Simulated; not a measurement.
# Band structure of HfS₂

Two layers of HfS₂; a = 3.616 Å in the plane. The bands below were calculated with the PBE functional (a plane-wave cutoff of 420 eV and 6 × 6 × 1 k-points). Dots are the computed points. Zero is the top of the valence band.

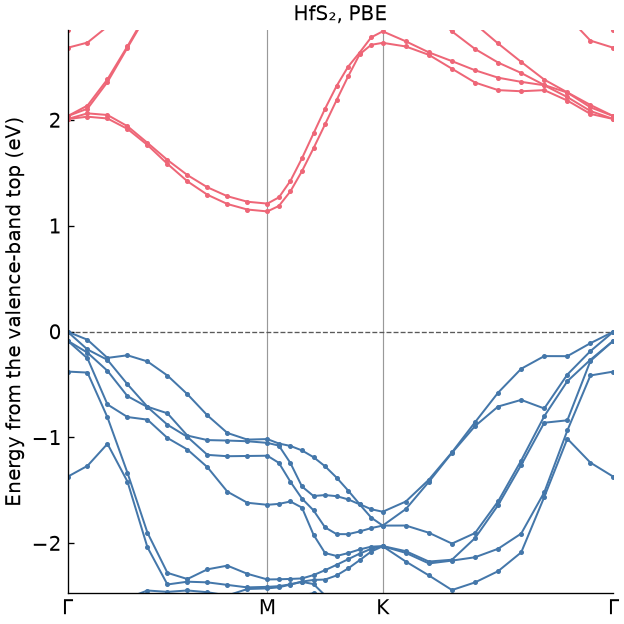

On the lines shown, the highest filled state is at Γ, the lowest empty one at M. That makes an indirect gap of 1.14 eV. Vertical transitions start at 2.00 eV, between M and Γ (about 50 % of the way from M). Gaps from PBE tend to fall short of measured ones, often by a third or more. Spin–orbit coupling is left out.

The run (SCF and bands, PBE, HfS2, 6 atoms, k-mesh 6×6×1, cutoff 420 eV) took 6.3 s on 4 threads of Arm Neoverse V2, shared host.
